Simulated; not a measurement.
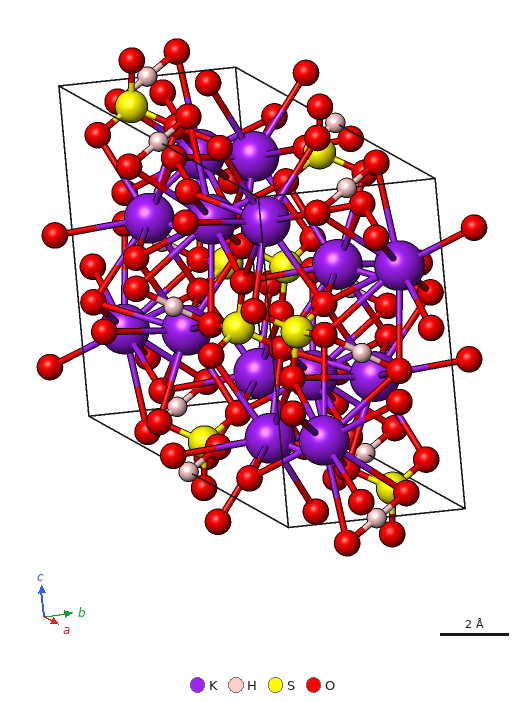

Fig. 1: The structure as given in the input (ball-and-stick view of the cell 2 times as large as that of the calculation, set on its symmetry axes, seen slightly off an axis; bonded neighbours outside the cell are drawn too). An atom can appear more than once, as a periodic image.

# K3HS2O8: single-point calculation

The run: single-point calculation of K3HS2O8 (C2/c, 28 atoms in the cell). Method and program: DFT PBEsol, scalar-relativistic, plane waves, PAW, no spin polarisation.

The structure derives from an entry of the Crystallography Open Database. Figures and captions count atoms from 1; the log counts them from 0 in places.

The input:
```yaml
crystal:
  lattice:
    - [7.3504, -2.8405, 0.0]
    - [7.3504, 2.8405, 0.0]
    - [-2.2079607106, 0.0, 9.5250391737]
  atoms:
    - { symbol: K, position: [0.7559, 0.2441, 0.25] }
    - { symbol: K, position: [0.2441, 0.7559, 0.75] }
    - { symbol: K, position: [0.03844, 0.57304, 0.34804] }
    - { symbol: K, position: [0.42696, 0.96156, 0.15196] }
    - { symbol: K, position: [0.96156, 0.42696, 0.65196] }
    - { symbol: K, position: [0.57304, 0.03844, 0.84804] }
    - { symbol: H, position: [0.5, 0.5, 0.0] }
    - { symbol: H, position: [0.5, 0.5, 0.5] }
    - { symbol: S, position: [0.15666, 0.61126, 0.03823] }
    - { symbol: S, position: [0.38874, 0.84334, 0.46177] }
    - { symbol: S, position: [0.84334, 0.38874, 0.96177] }
    - { symbol: S, position: [0.61126, 0.15666, 0.53823] }
    - { symbol: O, position: [0.32352, 0.37034, 0.09827] }
    - { symbol: O, position: [0.62966, 0.67648, 0.40173] }
    - { symbol: O, position: [0.67648, 0.62966, 0.90173] }
    - { symbol: O, position: [0.37034, 0.32352, 0.59827] }
    - { symbol: O, position: [0.9242, 0.81502, 0.10803] }
    - { symbol: O, position: [0.18498, 0.0758, 0.39197] }
    - { symbol: O, position: [0.0758, 0.18498, 0.89197] }
    - { symbol: O, position: [0.81502, 0.9242, 0.60803] }
    - { symbol: O, position: [0.10782, 0.58774, 0.88652] }
    - { symbol: O, position: [0.41226, 0.89218, 0.61348] }
    - { symbol: O, position: [0.89218, 0.41226, 0.11348] }
    - { symbol: O, position: [0.58774, 0.10782, 0.38652] }
    - { symbol: O, position: [0.30014, 0.67942, 0.06161] }
    - { symbol: O, position: [0.32058, 0.69986, 0.43839] }
    - { symbol: O, position: [0.69986, 0.32058, 0.93839] }
    - { symbol: O, position: [0.67942, 0.30014, 0.56161] }
basis:
  ecutwfc: 420
kpoints:
  mp_grid: { grid: [4, 4, 2] }
hamiltonian:
  xc: pbesol
scf:
  occupations: { method: gaussian, width: 0.1 }
output:
  forces: true
  stress: true
  eigenvalues: true
```

Hardware: 8 threads of AMD EPYC (Zen 5), 32 GiB of memory available, shared host.

Command:
```bash
dft run input.yaml --threads 8 --pin off --max-ram 22528MiB --backend cpu --events-out ev --progress --plain --runs-dir out
```

What the program printed:
```
Engine: dft, x86_64-unknown-linux-gnu
Pseudopotentials: kind: paw
Pseudopotential: K, paw, valence charge 9, recommended cutoff 420 eV (normal), K.paw
Pseudopotential: H, paw, valence charge 1, recommended cutoff 420 eV (normal), H.paw
Pseudopotential: S, paw, valence charge 6, recommended cutoff 420 eV (normal), S.paw
Pseudopotential: O, paw, valence charge 6, recommended cutoff 420 eV (normal), O.paw
Functional definition: PBEsol
  exchange = pbesol_x
  correlation = pbesol_c
Crystal: 28 atoms, lattice volume = 397.743 Å³
Basis set: ecut = 420 eV, 7755 PW (Γ), exchange–correlation on 108×108×144 points (8 copies of the dense FFT grid, shifted against one another)
Bands: 116, of which v1, the nominal top of the filled ones, is band 88 counted from 1 (87 counted from 0)
Symmetry: 4 space group operations
Space group: C2/c (ITA 15), of the structure as read, at distance tolerance 7.4e-5 Å
k-points: 14 of 32
Non-local potential: K, projectors of the file, l = 0: 3, l = 1: 2, l = 2: 2
Non-local potential: H, projectors of the file, l = 0: 2, l = 1: 1
Non-local potential: S, projectors of the file, l = 0: 2, l = 1: 2, l = 2: 2
Non-local potential: O, projectors of the file, l = 0: 2, l = 1: 2, l = 2: 1
PAW form: soft (Blöchl's): semilocal exchange-correlation on the pseudo side does not see the compensation charge
PAW frozen core: K, regenerated for the run's functional, and the local potential with it (the file was generated under x = pbe(κ = 0.804, μ = 0.2195149727645171), c = pbe(β = 0.06672455060314922))
PAW frozen core: S, regenerated for the run's functional, and the local potential with it (the file was generated under x = pbe(κ = 0.804, μ = 0.2195149727645171), c = pbe(β = 0.06672455060314922))
PAW frozen core: O, regenerated for the run's functional, and the local potential with it (the file was generated under x = pbe(κ = 0.804, μ = 0.2195149727645171), c = pbe(β = 0.06672455060314922))
PAW one-centre angular grid: K, 110 points (default); XC on 64 Gauss nodes
PAW one-centre angular grid: H, 110 points (default); XC on 64 Gauss nodes
PAW one-centre angular grid: S, 110 points (default); XC on 64 Gauss nodes
PAW one-centre angular grid: O, 110 points (default); XC on 64 Gauss nodes
Initial density: superposition of atomic densities (neutral atoms: chi_scale 0, normalization atom), corrected by the library's trained network
Initial wavefunctions: pseudopotential atomic-orbital guess
Functional: x = pbesol(κ = 0.804, μ = 0.12345679012345678), c = pbesol(β = 0.046)
SCF iter   1: F=—  HF=-21649.948802 eV  |F-HF|=—  |Δ(HF+E_count)|=         —  Δρ=9.05e-3  dr2=2.33e-1  ethr=1.77e-3  ⟨swp⟩=8.8  Hψ=8838  notcnv=0  defer=7
preconditioner: auto → Resta (q_TF=auto, 2.382 Å⁻¹)  ε∞=3.0  [insulator: Δε(μ)=5.500 eV  Ē_g=16.980 eV  σ=0.100 eV  W_gap=1.00  n_scr=84 (ndim 8)  ℏωp=23.8 eV  f_vac=0.087  D(μ)=0.00/eV (n_scr^D=0)  ε∞_Penn≈3.0]
SCF iter   2: F=—  HF=-21649.872350 eV  |F-HF|=—  |Δ(HF+E_count)|=   7.65e-2  Δρ=1.77e-3  dr2=9.00e-3  ethr=1.32e-4  ⟨swp⟩=2.0  Hψ=2705  notcnv=0  defer=216
SCF iter   3: F=—  HF=-21649.879683 eV  |F-HF|=—  |Δ(HF+E_count)|=   7.33e-3  Δρ=8.45e-4  dr2=2.12e-3  ethr=5.11e-6  ⟨swp⟩=3.0  Hψ=3019  notcnv=0  defer=51
automatic band count: iteration 3 solves 102 bands in place of 116: the levels show a gap, and the empty bands left out lie too high to hold charge; the band table lists the bands solved (type scf.n_extra_bands for more)
SCF iter   4: F=—  HF=-21649.881024 eV  |F-HF|=—  |Δ(HF+E_count)|=   1.34e-3  Δρ=2.62e-4  dr2=2.05e-4  ethr=1.21e-6  ⟨swp⟩=2.0  Hψ=2232  notcnv=0  defer=51
SCF iter   5: F=—  HF=-21649.881045 eV  |F-HF|=—  |Δ(HF+E_count)|=   2.16e-5  Δρ=9.14e-5  dr2=2.44e-5  ethr=1.16e-7  ⟨swp⟩=2.0  Hψ=2404  notcnv=0  defer=51
SCF iter   6: F=—  HF=-21649.881636 eV  |F-HF|=—  |Δ(HF+E_count)|=   5.91e-4  Δρ=2.24e-5  dr2=1.86e-6  ethr=1.38e-8  ⟨swp⟩=2.0  Hψ=2187  notcnv=0  defer=51
SCF iter   7: F=—  HF=-21649.881639 eV  |F-HF|=—  |Δ(HF+E_count)|=   3.17e-6  Δρ=5.14e-6  dr2=1.06e-7  ethr=1.06e-9  ⟨swp⟩=2.0  Hψ=2225  notcnv=0  defer=51
SCF iter   8: F=-21649.881639 eV  HF=-21649.881639 eV  |F-HF|=9.51e-9  |Δ(HF+E_count)|=   2.14e-7  Δρ=2.68e-6  dr2=2.24e-8  ethr=5.68e-11  ⟨swp⟩=12.2  Hψ=6578  notcnv=0
SCF 1 converged in 8 iterations: F = -21649.881639 eV  dr2 = 2.24e-8
  greatest PAW one-centre occupation: 0.986 electrons in one spin orbital (limit 2), on the K atom at site 1 (counted from 0), in its partial waves of l = 0
SCF converged after 8 iterations
Free energy (F): -21649.881639 eV
Harris-Foulkes:  -21649.881639 eV  (|F-HF|=9.51e-9)
Internal energy: -21649.881639 eV  (E = F + TS)
E sigma→0 (E₀):  -21649.881639 eV
Fermi energy:    5.961868 eV
--- Per-component energies (eV) ---
  E_band       = -1105.189086
  E_kinetic    = 4857.388937
  E_local      = -11102.715006  (includes V_loc(G=0)·N_el)
  E_nonlocal   = 963.329591
  E_hartree    = 3912.808154
  E_xc         = -2381.348413
  E_vxc        = -2867.316169  (∫ρ·V_xc dr)
  E_paw        = -9355.819938  (= ΣΔE_a)
  E_vpaw       = -781.530021  (= ΣTr[D̂ρ^β])
  E_aug_tail   = 0.037666  (compensation charges beyond the density's cutoff)
  E_ewald      = -8545.022344
  E_core_change = 1.459715  (= ΣΔE_core)
  E_smearing   = -0.000000  (= −TS)
  E_closure    = -0.000000  (closes the sum)
  Σ components = -21649.881639   (vs F -21649.881639, Δ=0.00e0)
--- Forces (eV/Å), atoms counted from 1 ---
  atom   1  K     -0.00000000     0.03005093     0.00000000
  atom   2  K      0.00000000    -0.03005093    -0.00000000
  atom   3  K      0.03098590     0.02238532    -0.00102501
  atom   4  K     -0.03098590     0.02238532     0.00102501
  atom   5  K     -0.03098590    -0.02238532     0.00102501
  atom   6  K      0.03098590    -0.02238532    -0.00102501
  atom   7  H     -0.00000000     0.00000000     0.00000000
  atom   8  H      0.00000000     0.00000000    -0.00000000
  atom   9  S      0.22888440    -0.02896654     0.00446259
  atom  10  S     -0.22888440    -0.02896654    -0.00446259
  atom  11  S     -0.22888440     0.02896654    -0.00446259
  atom  12  S      0.22888440     0.02896654     0.00446259
  atom  13  O     -0.57154498    -0.94537672     0.46835646
  atom  14  O      0.57154498    -0.94537672    -0.46835646
  atom  15  O      0.57154498     0.94537672    -0.46835646
  atom  16  O     -0.57154498     0.94537672     0.46835646
  atom  17  O     -0.23894508     0.93696809     0.54147658
  atom  18  O      0.23894508     0.93696809    -0.54147658
  atom  19  O      0.23894508    -0.93696809    -0.54147658
  atom  20  O     -0.23894508    -0.93696809     0.54147658
  atom  21  O     -0.18651386     0.06784294    -1.19422925
  atom  22  O      0.18651386     0.06784294     1.19422925
  atom  23  O      0.18651386    -0.06784294     1.19422925
  atom  24  O     -0.18651386    -0.06784294    -1.19422925
  atom  25  O      0.94226951    -0.81577384    -0.25908799
  atom  26  O     -0.94226951    -0.81577384     0.25908799
  atom  27  O     -0.94226951     0.81577384     0.25908799
  atom  28  O      0.94226951     0.81577384    -0.25908799
  max |Σ_I F_I| component: 3.33e-16 eV/Å
--- Stress (GPa, compression-positive) ---
        2.129744       0.000000       0.107648
        0.000000       1.991350       0.000000
        0.107648       0.000000       2.998230
  P = ⅓ Tr σ = 2.3731 GPa (23.731 kbar)
--- Band table (eV; the first three rows and the last of 14) ---
  k-point 0: bands = ["-24.1295", "-24.1120", "-24.0874", "-24.0741", "-23.8185", "-23.8166", "-19.7556", "-19.7533", "-19.6126", "-19.6122", "-15.7821", "-15.7813", "-15.4012", "-15.3995", "-15.3447", "-15.3372", "-15.3351", "-15.3125", "-15.2955", "-15.2595", "-15.1203", "-15.1176", "-7.8536", "-7.8235", "-7.8089", "-7.8084", "-7.7765", "-7.7309", "-7.7256", "-7.6802", "-7.6275", "-7.6225", "-7.5833", "-7.5729", "-7.4782", "-7.4533", "-7.4330", "-7.4233", "-7.4152", "-7.3812", "-5.8400", "-5.5847", "-4.8270", "-4.7667", "-3.7307", "-3.4546", "-2.7809", "-2.7794", "-2.4549", "-2.4246", "-2.4173", "-2.3926", "-2.2948", "-2.2768", "-2.2599", "-2.2066", "-1.0246", "-1.0060", "-0.0172", "0.2056", "0.3416", "0.4101", "0.4298", "0.5370", "0.5971", "0.6462", "0.6575", "0.8641", "0.8798", "0.9493", "0.9651", "0.9743", "1.0642", "1.1155", "1.4558", "1.5005", "2.2601", "2.3140", "2.6659", "2.6939", "2.7847", "2.7848", "2.8257", "2.8893", "2.9479", "3.0139", "3.0744", "3.1569", "8.7663", "10.4354", "11.1408", "11.2401", "11.3265", "11.3657", "11.4013", "11.5263", "11.5326", "11.5888", "11.6434", "11.7741", "11.9604", "12.0955"]
  k-point 1: bands = ["-24.1221", "-24.1221", "-24.0793", "-24.0793", "-23.8176", "-23.8176", "-19.7545", "-19.7545", "-19.6124", "-19.6124", "-15.7815", "-15.7815", "-15.4001", "-15.4001", "-15.3411", "-15.3411", "-15.3233", "-15.3233", "-15.2800", "-15.2800", "-15.1173", "-15.1173", "-7.8392", "-7.8392", "-7.7958", "-7.7958", "-7.7691", "-7.7691", "-7.6785", "-7.6785", "-7.6053", "-7.6053", "-7.5988", "-7.5988", "-7.4875", "-7.4875", "-7.4295", "-7.4295", "-7.4027", "-7.4027", "-5.7031", "-5.7031", "-4.7993", "-4.7993", "-3.6067", "-3.6067", "-2.7780", "-2.7780", "-2.4597", "-2.4597", "-2.3558", "-2.3558", "-2.3058", "-2.3058", "-2.2365", "-2.2365", "-1.0164", "-1.0164", "0.0791", "0.0791", "0.3686", "0.3686", "0.6109", "0.6109", "0.6629", "0.6629", "0.7185", "0.7185", "0.9008", "0.9008", "0.9278", "0.9278", "1.0362", "1.0362", "1.4864", "1.4864", "2.2823", "2.2823", "2.7072", "2.7072", "2.7643", "2.7643", "2.9225", "2.9225", "2.9816", "2.9816", "3.0321", "3.0321", "9.4411", "9.4411", "11.1990", "11.1990", "11.3588", "11.3588", "11.5634", "11.5634", "11.6572", "11.6572", "11.7721", "11.7721", "12.0148", "12.0148"]
  k-point 2: bands = ["-24.1226", "-24.1060", "-24.0928", "-24.0792", "-23.8180", "-23.8165", "-19.7535", "-19.7386", "-19.6305", "-19.6144", "-15.7828", "-15.7695", "-15.4123", "-15.3962", "-15.3600", "-15.3420", "-15.3295", "-15.3209", "-15.2860", "-15.2634", "-15.1374", "-15.1194", "-7.8708", "-7.8345", "-7.8174", "-7.7916", "-7.7735", "-7.7538", "-7.6891", "-7.6293", "-7.6084", "-7.5994", "-7.5944", "-7.5576", "-7.4752", "-7.4575", "-7.4501", "-7.4403", "-7.4074", "-7.3815", "-5.7176", "-5.5866", "-4.8093", "-4.7515", "-3.6522", "-3.4488", "-2.8308", "-2.7541", "-2.5174", "-2.4422", "-2.4113", "-2.3478", "-2.2902", "-2.2716", "-2.2242", "-2.2079", "-1.1090", "-0.9657", "0.0294", "0.2393", "0.3039", "0.3902", "0.4429", "0.5652", "0.6091", "0.6644", "0.6979", "0.7750", "0.7933", "0.8625", "0.8884", "0.9416", "0.9664", "1.0848", "1.4087", "1.4725", "2.2151", "2.2343", "2.6810", "2.7293", "2.7551", "2.7728", "2.8077", "2.8550", "2.9371", "2.9649", "3.0277", "3.0722", "9.3573", "10.7765", "11.1207", "11.1939", "11.3505", "11.4109", "11.4752", "11.5300", "11.6626", "11.7103", "11.7900", "11.9171", "11.9948", "12.1227"]
  k-point 13: bands = ["-24.1217", "-24.1217", "-24.0795", "-24.0795", "-23.8177", "-23.8177", "-19.7193", "-19.7193", "-19.6517", "-19.6517", "-15.7539", "-15.7539", "-15.3713", "-15.3713", "-15.3604", "-15.3604", "-15.3249", "-15.3249", "-15.2778", "-15.2778", "-15.1502", "-15.1502", "-7.8402", "-7.8402", "-7.8088", "-7.8088", "-7.8052", "-7.8052", "-7.6945", "-7.6945", "-7.6021", "-7.6021", "-7.5888", "-7.5888", "-7.4671", "-7.4671", "-7.4336", "-7.4336", "-7.4127", "-7.4127", "-5.6090", "-5.6090", "-4.8140", "-4.8140", "-3.5726", "-3.5726", "-2.9596", "-2.9596", "-2.4080", "-2.4080", "-2.3419", "-2.3419", "-2.2906", "-2.2906", "-2.2311", "-2.2311", "-0.8770", "-0.8770", "0.2483", "0.2483", "0.3758", "0.3758", "0.5054", "0.5054", "0.6033", "0.6033", "0.6685", "0.6685", "0.8923", "0.8923", "0.9093", "0.9093", "1.0673", "1.0673", "1.2491", "1.2491", "2.2430", "2.2430", "2.8076", "2.8076", "2.8388", "2.8388", "2.9378", "2.9378", "2.9503", "2.9503", "3.0288", "3.0288", "10.1216", "10.1216", "10.6307", "10.6307", "11.1578", "11.1578", "11.3909", "11.3909", "11.5449", "11.5449", "11.7855", "11.7855", "12.0262", "12.0262"]
```

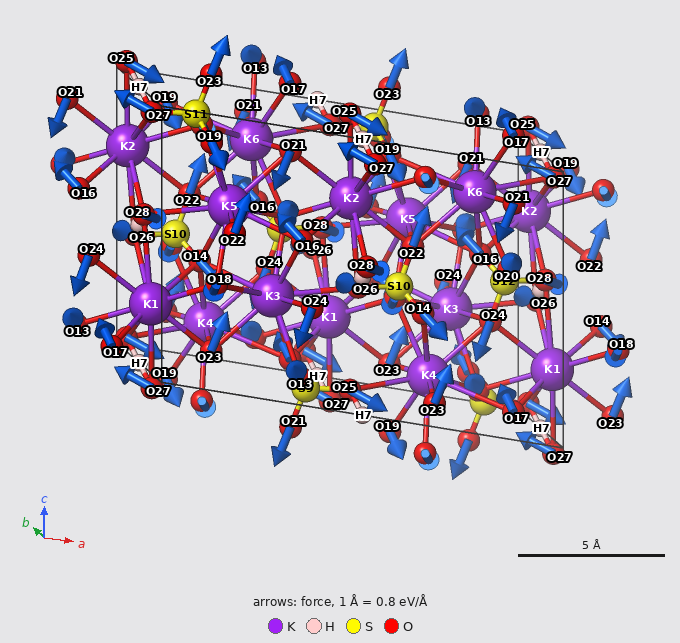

Fig. 2: Forces on the atoms as blue arrows (ball-and-stick view of the cell 2 times as large as that of the calculation, set on its symmetry axes, seen slightly off an axis; bonded neighbours outside the cell are drawn too; atoms are numbered from 1 in the order of the input); the smallest are left out. The largest act on O25, O26, O27, O28 (1.27 eV/Å); O21, O22, O23, O24 (1.21 eV/Å); O13, O14, O15, O16 (1.20 eV/Å); O17, O18, O19, O20 (1.11 eV/Å). The geometry is not a stationary point of this energy.

Key numbers:

| quantity | value |
| --- | --- |
| outcome | converged |
| space group (tolerance 0.01 Å) | C2/c (15) |
| electrons treated | 176 |
| free energy | −21649.8816 eV |
| Fermi energy | 5.962 eV |
| gap on the k-point mesh | 5.61 eV |
| pressure | 2.37 GPa |
| largest force (length of the vector) | 1.273 eV/Å |
| wall time | 3.1 s (CPU time 23 s) |
| peak memory | 2.3 GiB |
